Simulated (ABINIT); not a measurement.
# Band structure of WN₂

WN₂, hexagonal, space group P6̄m2 (No. 187), a = 2.916 Å and c = 3.901 Å. The plot shows bands calculated in ABINIT with the LDA functional (a plane-wave cutoff of 980 eV). Dots are the computed points. Zero is the top of the valence band.

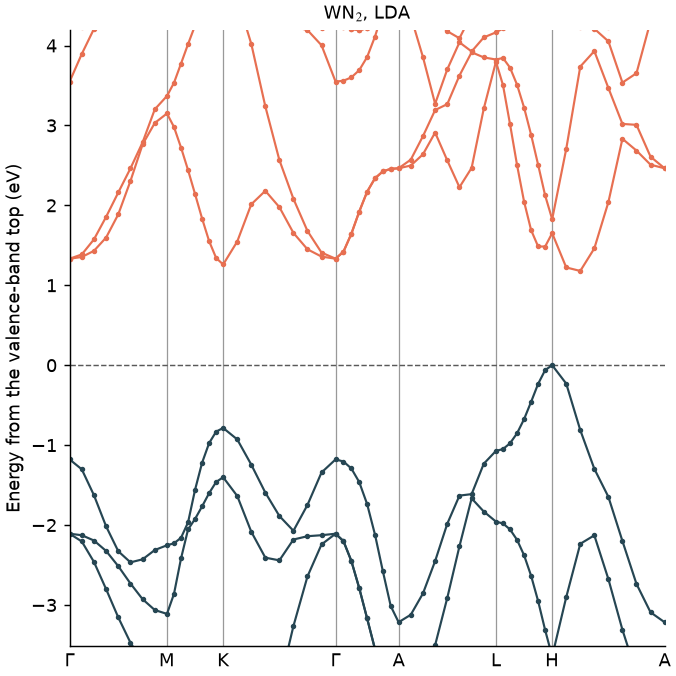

On the lines shown, the highest filled state is at H, the lowest empty one between H and A (about 25 % of the way from H). That makes an indirect gap of 1.18 eV. Vertical transitions start at 1.45 eV, between H and A (about 12 % of the way from H). LDA as a rule gives too small a gap, so the measured one is probably larger. Spin–orbit coupling is left out; with W in the crystal it would split and shift some of these bands, gaps included. Whether WN₂ takes this structure at room conditions isn't tested here.

| point | highest filled (eV) | lowest empty (eV) | difference (eV) |
| --- | --- | --- | --- |
| Γ | −1.18 | 1.33 | 2.51 |
| M | −2.25 | 3.15 | 5.40 |
| K | −0.79 | 1.26 | 2.05 |
| A | −3.22 | 2.46 | 5.68 |
| L | −1.07 | 3.80 | 4.87 |
| H | 0.00 | 1.65 | 1.65 |

Measured cost of this study's runs, whether or not they are used above (ABINIT, LDA, WN2, 3 atoms, cutoff 36 Ha), all on 4 MPI ranks of Arm Neoverse V1, shared host:

| run | k-mesh | wall time |
| --- | --- | --- |
| SCF | 9×9×6 | 18 s |
| bands | – | 14 s |

Each time is that of one step. Some steps read the files of earlier runs, which need not all be listed here.
